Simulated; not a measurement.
# Be3Se2O: one candidate of a structure search, part 2 of 3

Where does this trial cell of Be3Se2O go when cell and atoms are let free?

DFT PBE, scalar-relativistic, plane waves, PAW.

### Step 4. Relaxation on the finer mesh

input.yaml

```yaml
crystal:
  lattice:
    - [5.29387493, 0.0, 0.0]
    - [-2.64693747, 4.58463018, 0.0]
    - [0.0, 0.0, 3.50390335]
  atoms:
    - { symbol: Be, position: [0.5, 0.0, 0.5] }
    - { symbol: Be, position: [0.0, 0.5, 0.5] }
    - { symbol: Be, position: [0.5, 0.5, 0.5] }
    - { symbol: Se, position: [0.66666667, 0.33333333, 0.0] }
    - { symbol: Se, position: [0.33333333, 0.66666667, 0.0] }
    - { symbol: O, position: [0.0, 0.0, 0.0], spin: 1.02 }
basis:
  ecutwfc: 420
kpoints:
  mp_grid: { grid: [12, 12, 10] }
hamiltonian:
  xc: pbe
scf:
  occupations: { method: gaussian, width: 0.1 }
output:
  forces: true
  stress: true
  eigenvalues: true
  populations: true
magnetization:
  spin_polarized: true
relax:
  adjacent_minimum: "off"
  f_tol: 0.01
  max_steps: 80
  cell: { stress_tol: 0.05 }
```

On the command line:

```console
> dft run input.yaml --threads 1 --pin off --max-ram 2560MiB --backend cpu --events-out ev --progress --plain --runs-dir out
```

Log:

```text
Warning: RAYON_NUM_THREADS=1 ignored (pool sized by the plan → 1); use --threads N
Engine: dft, x86_64-unknown-linux-gnu
Pseudopotentials: kind: paw
Pseudopotential: Be, paw, valence charge 2, recommended cutoff 420 eV (normal), Be.paw
Pseudopotential: Se, paw, valence charge 16, recommended cutoff 420 eV (normal), Se.paw
Pseudopotential: O, paw, valence charge 6, recommended cutoff 420 eV (normal), O.paw
Functional definition: PBE
  parameter kappa = 0.804
  parameter beta = 0.06672455060314922
  exchange = pbe_x(kappa = kappa, mu = beta*pi^2/3)
  correlation = pbe_c(beta = beta)
Crystal: 6 atoms, lattice volume = 85.041 Å³
Basis set: ecut = 420 eV, 1661 PW (Γ), exchange–correlation on 72×72×48 points (8 copies of the dense FFT grid, shifted against one another)
Bands: 29, of which v1, the nominal top of the filled ones, is band 22 counted from 1 (21 counted from 0)
Symmetry: 24 space group operations
Space group: P6/mmm (ITA 191), of the structure as read, at distance tolerance 4.4e-5 Å
Magnetic group: BNS 191.233 (UNI 1463), of the structure as read, at distance tolerance 4.4e-5 Å
k-points: 114 of 1440
Non-local potential: Be, projectors of the file, l = 0: 2, l = 1: 2, l = 2: 1
Non-local potential: Se, projectors of the file, l = 0: 2, l = 1: 2, l = 2: 3, l = 3: 1
Non-local potential: O, projectors of the file, l = 0: 2, l = 1: 2, l = 2: 1
PAW form: soft (Blöchl's): semilocal exchange-correlation on the pseudo side does not see the compensation charge
PAW one-centre angular grid: Be, 110 points (default); XC on 64 Gauss nodes
PAW one-centre angular grid: Se, 590 points (default); XC on 64 Gauss nodes
PAW one-centre angular grid: O, 110 points (default); XC on 64 Gauss nodes
Starting moments: Σ|m| = 1.02 μB on 1 of 6 sites
Initial wavefunctions: pseudopotential atomic-orbital guess
Functional: x = pbe(κ = 0.804, μ = 0.2195149727645171), c = pbe(β = 0.06672455060314922)
SCF iter   1: F=—  HF=-11781.663890 eV  |F-HF|=—  |Δ(HF+E_count)|=         —  Δρ=1.08e-1 (↑8.16e-2 ↓1.08e-1)  dr2=5.29e1  dr2_m=2.39e-1  M=1.773 μB ∫|m|=1.814 μB  β_m=1.00  ethr=3.10e-3  ⟨swp⟩=6.9  Hψ=31425  notcnv=0
preconditioner: auto → Kerker (q_TF=auto, 2.445 Å⁻¹)  [metal: Δε(μ)=0.005 eV  Ē_g=9.780 eV  σ=0.100 eV  W_gap=0.03  n_scr=26 (ndim 8)  ℏωp=19.7 eV  f_vac=0.000  D(μ)=4.81/eV (n_scr^D=44)]
spin=Collinear: Kerker preconditioning applied to the charge; magnetization (m = ρ↑ − ρ↓) channel mixes plain (no charge-response kernel on spin).
SCF iter   2: F=—  HF=-11778.089895 eV  |F-HF|=—  |Δ(HF+E_count)|=    3.57e0  Δρ=7.16e-2 (↑2.53e-2 ↓7.16e-2)  dr2=7.33e0  dr2_m=6.68e-1  M=0.583 μB ∫|m|=0.691 μB  β_m=0.30  ethr=3.10e-3  ⟨swp⟩=3.7  Hψ=14709  notcnv=0  defer=329
SCF iter   3: F=—  HF=-11777.484271 eV  |F-HF|=—  |Δ(HF+E_count)|=   6.06e-1  Δρ=1.12e-2 (↑1.12e-2 ↓8.77e-3)  dr2=5.00e-1  dr2_m=7.08e-3  M=1.185 μB ∫|m|=1.267 μB  β_m=0.30  ethr=3.10e-3  ⟨swp⟩=2.4  Hψ=12235  notcnv=0  defer=339
SCF iter   4: F=—  HF=-11777.409106 eV  |F-HF|=—  |Δ(HF+E_count)|=   7.52e-2  Δρ=7.56e-3 (↑5.82e-3 ↓7.56e-3)  dr2=2.97e-1  dr2_m=5.15e-3  M=1.260 μB ∫|m|=1.344 μB  β_m=1.00  ethr=1.14e-3  ⟨swp⟩=2.1  Hψ=11174  notcnv=0  defer=323
SCF iter   5: F=—  HF=-11777.392221 eV  |F-HF|=—  |Δ(HF+E_count)|=   1.69e-2  Δρ=8.47e-3 (↑4.53e-3 ↓8.47e-3)  dr2=4.19e-2  dr2_m=2.66e-2  M=1.046 μB ∫|m|=1.167 μB  β_m=0.30  ethr=6.74e-4  ⟨swp⟩=2.1  Hψ=7991  notcnv=0  defer=324
SCF iter   6: F=—  HF=-11777.470281 eV  |F-HF|=—  |Δ(HF+E_count)|=   7.81e-2  Δρ=1.99e-2 (↑8.20e-3 ↓1.99e-2)  dr2=1.05e0  dr2_m=2.92e-2  M=1.400 μB ∫|m|=1.499 μB  β_m=1.00  ethr=9.53e-5  ⟨swp⟩=3.0  Hψ=15747  notcnv=0  defer=332
SCF iter   7: F=—  HF=-11777.380161 eV  |F-HF|=—  |Δ(HF+E_count)|=   9.01e-2  Δρ=6.53e-3 (↑6.53e-3 ↓3.98e-3)  dr2=1.90e-2  dr2_m=1.88e-2  M=1.223 μB ∫|m|=1.338 μB  β_m=0.30  ethr=9.53e-5  ⟨swp⟩=2.0  Hψ=10189  notcnv=0  defer=332
SCF iter   8: F=—  HF=-11777.389973 eV  |F-HF|=—  |Δ(HF+E_count)|=   9.81e-3  Δρ=5.67e-3 (↑5.67e-3 ↓3.09e-3)  dr2=1.68e-2  dr2_m=1.29e-2  M=1.203 μB ∫|m|=1.318 μB  β_m=0.30  ethr=4.31e-5  ⟨swp⟩=1.0  Hψ=7973  notcnv=0  defer=326
SCF iter   9: F=—  HF=-11777.395719 eV  |F-HF|=—  |Δ(HF+E_count)|=   5.75e-3  Δρ=5.06e-3 (↑5.06e-3 ↓1.93e-3)  dr2=1.59e-2  dr2_m=9.29e-3  M=1.181 μB ∫|m|=1.298 μB  β_m=0.30  ethr=3.81e-5  ⟨swp⟩=1.0  Hψ=6281  notcnv=0  defer=326
SCF iter  10: F=—  HF=-11777.399054 eV  |F-HF|=—  |Δ(HF+E_count)|=   3.33e-3  Δρ=6.00e-3 (↑3.92e-3 ↓6.00e-3)  dr2=6.93e-3  dr2_m=1.86e-2  M=1.094 μB ∫|m|=1.217 μB  β_m=0.30  ethr=3.61e-5  ⟨swp⟩=1.4  Hψ=6424  notcnv=0  defer=326
SCF iter  11: F=—  HF=-11777.403321 eV  |F-HF|=—  |Δ(HF+E_count)|=   4.27e-3  Δρ=6.12e-3 (↑3.09e-3 ↓6.12e-3)  dr2=1.55e-2  dr2_m=1.61e-2  M=1.054 μB ∫|m|=1.179 μB  β_m=0.30  ethr=1.57e-5  ⟨swp⟩=1.0  Hψ=6321  notcnv=0  defer=326
SCF iter  12: F=—  HF=-11777.404958 eV  |F-HF|=—  |Δ(HF+E_count)|=   1.64e-3  Δρ=3.11e-3 (↑2.76e-3 ↓3.11e-3)  dr2=6.10e-4  dr2_m=6.66e-3  M=1.064 μB ∫|m|=1.186 μB  β_m=0.30  ethr=1.57e-5  ⟨swp⟩=1.6  Hψ=7673  notcnv=0  defer=326
SCF iter  13: F=—  HF=-11777.407505 eV  |F-HF|=—  |Δ(HF+E_count)|=   2.55e-3  Δρ=5.13e-3 (↑2.12e-3 ↓5.13e-3)  dr2=1.66e-2  dr2_m=9.77e-3  M=1.011 μB ∫|m|=1.136 μB  β_m=0.30  ethr=1.39e-6  ⟨swp⟩=2.6  Hψ=11080  notcnv=0  defer=325
SCF iter  14: F=—  HF=-11777.408490 eV  |F-HF|=—  |Δ(HF+E_count)|=   9.86e-4  Δρ=4.11e-3 (↑1.78e-3 ↓4.11e-3)  dr2=1.09e-2  dr2_m=6.36e-3  M=0.997 μB ∫|m|=1.122 μB  β_m=0.30  ethr=1.39e-6  ⟨swp⟩=1.5  Hψ=7749  notcnv=0  defer=325
SCF iter  15: F=—  HF=-11777.415441 eV  |F-HF|=—  |Δ(HF+E_count)|=   6.95e-3  Δρ=8.17e-3 (↑1.65e-3 ↓8.17e-3)  dr2=9.29e-2  dr2_m=1.45e-2  M=0.917 μB ∫|m|=1.046 μB  β_m=0.30  ethr=1.39e-6  ⟨swp⟩=2.2  Hψ=9309  notcnv=0  defer=325
Mixer restart at iter 15: flushing history
spin-set hold released at iteration 15 (site moments' squared step at or under half its running peak, from the soft ceiling on): the magnetisation degrees of freedom join the quasi-Newton model from the next iteration; the mixer history was flushed
SCF iter  16: F=—  HF=-11777.411483 eV  |F-HF|=—  |Δ(HF+E_count)|=   3.96e-3  Δρ=2.98e-3 (↑2.98e-3 ↓1.79e-3)  dr2=1.54e-2  dr2_m=3.36e-4  M=1.007 μB ∫|m|=1.128 μB  β_m=0.27  ethr=1.39e-6  ⟨swp⟩=3.0  Hψ=11747  notcnv=0  defer=325
SCF iter  17: F=—  HF=-11777.410266 eV  |F-HF|=—  |Δ(HF+E_count)|=   1.22e-3  Δρ=2.11e-3 (↑1.78e-3 ↓2.11e-3)  dr2=4.57e-3  dr2_m=2.35e-3  M=0.961 μB ∫|m|=1.085 μB  β_m=0.42  ethr=1.39e-6  ⟨swp⟩=2.3  Hψ=9823  notcnv=0  defer=325
SCF iter  18: F=—  HF=-11777.410418 eV  |F-HF|=—  |Δ(HF+E_count)|=   1.52e-4  Δρ=1.06e-3 (↑1.06e-3 ↓9.35e-4)  dr2=9.33e-4  dr2_m=6.45e-4  M=0.949 μB ∫|m|=1.071 μB  β_m=0.60  ethr=1.39e-6  ⟨swp⟩=2.0  Hψ=9236  notcnv=0  defer=325
SCF iter  19: F=—  HF=-11777.410608 eV  |F-HF|=—  |Δ(HF+E_count)|=   1.90e-4  Δρ=2.31e-4 (↑2.31e-4 ↓1.54e-4)  dr2=2.77e-5  dr2_m=2.48e-5  M=0.930 μB ∫|m|=1.051 μB  β_m=0.66  ethr=1.39e-6  ⟨swp⟩=2.1  Hψ=9221  notcnv=0  defer=325
SCF iter  20: F=—  HF=-11777.410622 eV  |F-HF|=—  |Δ(HF+E_count)|=   1.44e-5  Δρ=5.35e-5 (↑5.35e-5 ↓3.23e-5)  dr2=3.93e-6  dr2_m=9.00e-7  M=0.925 μB ∫|m|=1.045 μB  β_m=0.75  ethr=6.29e-8  ⟨swp⟩=2.2  Hψ=9160  notcnv=0  defer=325
SCF iter  21: F=—  HF=-11777.410624 eV  |F-HF|=—  |Δ(HF+E_count)|=   1.79e-6  Δρ=1.53e-5 (↑1.53e-5 ↓1.50e-5)  dr2=9.74e-7  dr2_m=3.47e-8  M=0.924 μB ∫|m|=1.044 μB  β_m=0.88  ethr=8.93e-9  ⟨swp⟩=2.0  Hψ=9037  notcnv=0  defer=325
SCF iter  22: F=—  HF=-11777.410625 eV  |F-HF|=—  |Δ(HF+E_count)|=   3.84e-7  Δρ=1.21e-5 (↑5.90e-6 ↓1.21e-5)  dr2=3.95e-7  dr2_m=2.03e-8  M=0.924 μB ∫|m|=1.044 μB  β_m=0.94  ethr=2.21e-9  ⟨swp⟩=2.0  Hψ=8821  notcnv=0  defer=325
SCF iter  23: F=-11777.410625 eV  HF=-11777.410625 eV  |F-HF|=7.21e-9  |Δ(HF+E_count)|=   7.28e-8  Δρ=2.04e-6 (↑1.64e-6 ↓2.04e-6)  dr2=1.43e-8  dr2_m=1.08e-9  M=0.924 μB ∫|m|=1.044 μB  ethr=2.27e-10  ⟨swp⟩=8.4  Hψ=26252  notcnv=0
SCF 1 converged in 23 iterations: F = -11777.410625 eV  dr2 = 1.43e-8
relax step   1: F+E_penalty+E_count = -11777.41062465 eV  Δ(F+E_penalty+E_count) = +0.000e0 eV  max|allowed force component| = 4.163e-17 eV/Å  Δτ_max = 0.0000 Å  P = +2.296 GPa  Ω = 85.041 Å³  (23 SCF iters, dr2 threshold 1.00e-7 eV, accepted)
[... from here on, the SCF cycles and remarks between the steps are left out ...]
relax step   2: F+E_penalty+E_count = -11778.20421040 eV  Δ(F+E_penalty+E_count) = -7.936e-1 eV  max|allowed force component| = 3.238e-17 eV/Å  Δτ_max = 0.0000 Å  P = +1.518 GPa  Ω = 88.196 Å³  energy of the carried Pulay correction = -3.418e-3 eV  (13 SCF iters, dr2 threshold 6.00e-7 eV, accepted)
relax step   3: F+E_penalty+E_count = -11778.46110651 eV  Δ(F+E_penalty+E_count) = -2.569e-1 eV  max|allowed force component| = 6.939e-18 eV/Å  Δτ_max = 0.0000 Å  P = +2.346 GPa  Ω = 90.074 Å³  energy of the carried Pulay correction = -5.527e-3 eV  (10 SCF iters, dr2 threshold 6.00e-7 eV, accepted)
relax step   4: F+E_penalty+E_count = -11778.47853212 eV  Δ(F+E_penalty+E_count) = -1.743e-2 eV  max|allowed force component| = 2.390e-17 eV/Å  Δτ_max = 0.0000 Å  P = +0.517 GPa  Ω = 92.009 Å³  energy of the carried Pulay correction = -7.295e-3 eV  (8 SCF iters, dr2 threshold 6.00e-7 eV, accepted)
relax step   5: F+E_penalty+E_count = -11778.47914173 eV  Δ(F+E_penalty+E_count) = -6.096e-4 eV  max|allowed force component| = 1.118e-17 eV/Å  Δτ_max = 0.0000 Å  P = +0.021 GPa  Ω = 92.712 Å³  energy of the carried Pulay correction = -7.943e-3 eV  (7 SCF iters, dr2 threshold 6.00e-7 eV, accepted)
relax step   6: F+E_penalty+E_count = -11778.51598944 eV  Δ(F+E_penalty+E_count) = -3.685e-2 eV  max|allowed force component| = 2.197e-17 eV/Å  Δτ_max = 0.0000 Å  P = +0.516 GPa  Ω = 92.712 Å³  stress off target by 7.54e-1 GPa  SCF on the basis re-selected at this cell (its energy is not comparable with the rows above)  (13 SCF iters)
relax step   7: F+E_penalty+E_count = -11778.51738741 eV  Δ(F+E_penalty+E_count) = -1.398e-3 eV  max|allowed force component| = 2.082e-17 eV/Å  Δτ_max = 0.0000 Å  P = +0.060 GPa  Ω = 93.542 Å³  energy of the carried Pulay correction = -8.399e-4 eV  (7 SCF iters, dr2 threshold 6.00e-7 eV, accepted)
relax step   8: F+E_penalty+E_count = -11778.51730714 eV  Δ(F+E_penalty+E_count) = +8.026e-5 eV  max|allowed force component| = 3.816e-17 eV/Å  Δτ_max = 0.0000 Å  P = +0.003 GPa  Ω = 93.646 Å³  energy of the carried Pulay correction = -9.483e-4 eV  (6 SCF iters, dr2 threshold 1.72e-8 eV, accepted)
relax step   9: F+E_penalty+E_count = -11778.51829119 eV  Δ(F+E_penalty+E_count) = -9.841e-4 eV  max|allowed force component| = 3.200e-17 eV/Å  Δτ_max = 0.0000 Å  P = +0.007 GPa  Ω = 93.646 Å³  stress off target by 1.16e-2 GPa  SCF on the basis re-selected at this cell (its energy is not comparable with the rows above)  (9 SCF iters)
basis re-selected at this cell: Δ(F+E_penalty+E_count) = -9.841e-4 eV, ΔP = +0.004 GPa vs the last step (what re-selecting the basis moved, of the pressure what is left beyond the Pulay correction that the steps carried, after the strain that the cell walked since its last selection, with what the two solves' SCF thresholds leave and, on support functions, any second-order correction that the steps lacked; it is no measure of the basis error at this ecutwfc). This SCF's stress stands 1.16e-2 GPa from its target on what of the cell is left free (relax.cell.stress_tol is 5.00e-2 GPa) and its largest allowed force component is 3.20e-17 eV/Å (relax.f_tol is 1.00e-2 eV/Å): within both
SCF converged after 9 iterations
Magnetization: 0.8227 μB (22.4114 up, 21.5886 down)
Absolute magnetization: 1.1618 μB (∫|ρ↑−ρ↓|, with the PAW one-centre terms)
Spin contamination: 0.1383 ħ² per cell (⟨S²⟩ above its minimum at these occupations)
Per-site moments (μB) at R_I (Å): [(-0.0165188749448221, 0.9563469418930858), (-0.016518874944822185, 0.9563469418930858), (-0.016518874944822137, 0.9563469418930858), (0.0043934282289373764, 0.9563469418930858), (0.004393428228937281, 0.9563469418930858), (0.9756833837500969, 1.3194710172548796)]
Free energy (F): -11778.518291 eV
Harris-Foulkes:  -11778.518291 eV  (|F-HF|=1.64e-11)
Internal energy: -11778.501684 eV  (E = F + TS)
E sigma→0 (E₀):  -11778.509988 eV
Entropy (-TS):   -0.016607 eV (-2.768 meV/atom)
Fermi energy:    6.728004 eV
--- Per-component energies (eV) ---
  E_band       = -828.781847
  E_kinetic    = 460.946596
  E_local      = -5869.259602  (includes V_loc(G=0)·N_el)
  E_nonlocal   = -1129.200169
  E_hartree    = 2827.636694
  E_xc         = -336.793747
  E_vxc        = -346.841518  (∫ρ·V_xc dr)
  E_paw        = -4157.425826  (= ΣΔE_a)
  E_vpaw       = 400.298279  (= ΣTr[D̂ρ^β])
  E_aug_tail   = 0.001089  (compensation charges beyond the density's cutoff)
  E_ewald      = -3574.406719
  E_smearing   = -0.016607  (= −TS)
  E_closure    = 0.000000  (closes the sum)
  Σ components = -11778.518291   (vs F -11778.518291, Δ=0.00e0)
--- Forces (eV/Å), atoms counted from 1 ---
  atom   1  Be     0.00000000     0.00000000     0.00000000
  atom   2  Be    -0.00000000     0.00000000     0.00000000
  atom   3  Be    -0.00000000    -0.00000000     0.00000000
  atom   4  Se     0.00000000     0.00000000     0.00000000
  atom   5  Se    -0.00000000    -0.00000000     0.00000000
  atom   6  O      0.00000000     0.00000000     0.00000000
  max |Σ_I F_I| component: 2.31e-18 eV/Å
--- Stress (GPa, compression-positive) ---
        0.011574       0.000000       0.000000
       -0.000000       0.011574       0.000000
        0.000000       0.000000      -0.002950
  P = ⅓ Tr σ = 0.0067 GPa (0.067 kbar)
--- Band table (eV; the first three rows and the last of 228) ---
  k-point 0 ↑: bands = ["-41.8064", "-41.8052", "-41.7971", "-41.7971", "-41.7963", "-41.7963", "-41.7675", "-41.7675", "-41.7661", "-41.7661", "-9.7020", "-8.8552", "-7.8447", "0.0319", "0.0319", "2.0616", "2.0616", "3.6148", "5.3407", "5.6678", "5.6678", "5.7679", "7.9816", "9.9124", "10.3104", "10.3104", "10.9828", "10.9828", "11.3435"]
[... 3 lines left out ...]
--- Relaxed structure (7 steps of the walk, 7 accepted, 2 SCFs on fresh bases) ---
  F+E_penalty+E_count = -11778.51829119 eV   max|allowed force component| = 3.200e-17 eV/Å   (the final SCF, on the basis selected at the relaxed cell)
  cell:  # Å, volume = 93.6464 Å³
    - [5.814232186224256, 3.170502247071137e-9, 0.0]
    - [-2.907116095857864, 5.03527277518609, 0.0]
    - [0.0, 0.0, 3.198717617587587]
  atoms:
    - { symbol: Be, position: [0.5, 5.169878828456423e-26, 0.49999999999999994] }
    - { symbol: Be, position: [5.551115123125783e-17, 0.5, 0.49999999999999994] }
    - { symbol: Be, position: [0.5, 0.5, 0.49999999999999994] }
    - { symbol: Se, position: [0.6666666666666666, 0.33333333333333337, 0.0] }
    - { symbol: Se, position: [0.33333333333333337, 0.6666666666666666, 0.0] }
    - { symbol: O, position: [-2.9986521023235233e-35, -1.2981763571416397e-35, 0.0] }
--- Löwdin populations: 6 sites ---
  site symbol       q [e]    m [muB]
     0     Be      0.7087    -0.0131
     1     Be      0.7087    -0.0131
     2     Be      0.7087    -0.0131
     3     Se     16.9864     0.0115
     4     Se     16.9864     0.0115
     5      O      6.7591     0.9852
  spilling = 0.025950 (of n_electrons = 44.000000)
```

Wall time 6.2 min (1 thread of Intel Xeon at 2.70GHz, shared host); peak memory 0.73 GiB.

Relaxation path:

```csv
step,energy from step 1 (eV/cell),largest force component (eV/Å),pressure (GPa),volume (Å³)
1,0.0000,0.0000,2.30,85.04
2,-0.7936,0.0000,1.52,88.20
3,-1.0505,0.0000,2.35,90.07
4,-1.0679,0.0000,0.52,92.01
5,-1.0685,0.0000,0.02,92.71
6,-1.1054,0.0000,0.52,92.71
7,-1.1068,0.0000,0.06,93.54
8,-1.1067,0.0000,0.00,93.65
9,-1.1077,0.0000,0.01,93.65
```

Step 1 is the start. Steps 6, 9 each repeat the geometry before them on a plane-wave basis chosen anew, so the energy can jump there without any move.

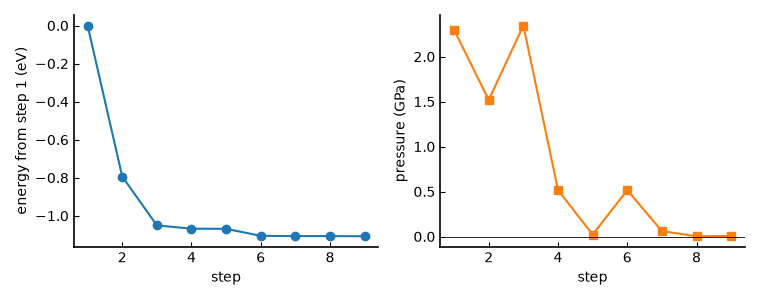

Energy and pressure along the relaxation.

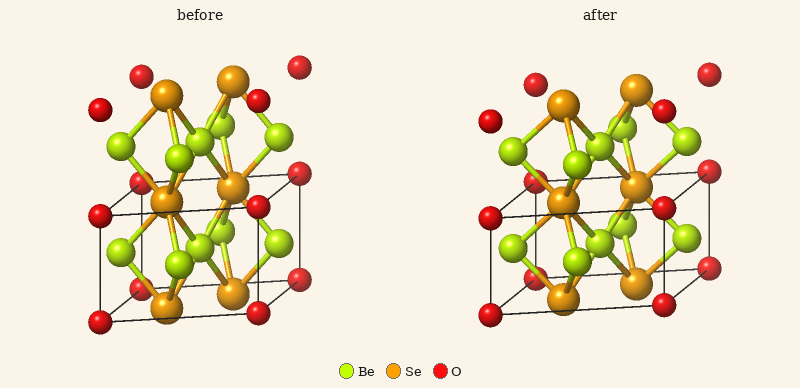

Before and after, at one scale.

|  | before | after | change |
| --- | --- | --- | --- |
| a (Å) | 5.294 | 5.814 | +9.8 % |
| b (Å) | 5.294 | 5.814 | +9.8 % |
| c (Å) | 3.504 | 3.199 | -8.7 % |
| volume (Å³/atom) | 14.17 | 15.61 | +10.1 % |
| shortest distance (Å) | 2.325 | 2.318 | -0.3 % |
| space group (0.01 Å) | P6/mmm | P6/mmm | same |

The run keeps the 24 symmetry operations of the start, so it could not have lowered the symmetry.

Per atom:

```tsv
atom	moment in the atom's sphere (μB)	Löwdin electrons
Be1	-0.02	0.71
Be2	-0.02	0.71
Be3	-0.02	0.71
Se4	0.00	16.99
Se5	0.00	16.99
O6	0.98	6.76
```

The Löwdin counts miss 1.14 of the 44 electrons, which the atomic orbitals do not span, so they are no charges.

(Part 2 of 3 ends here.)
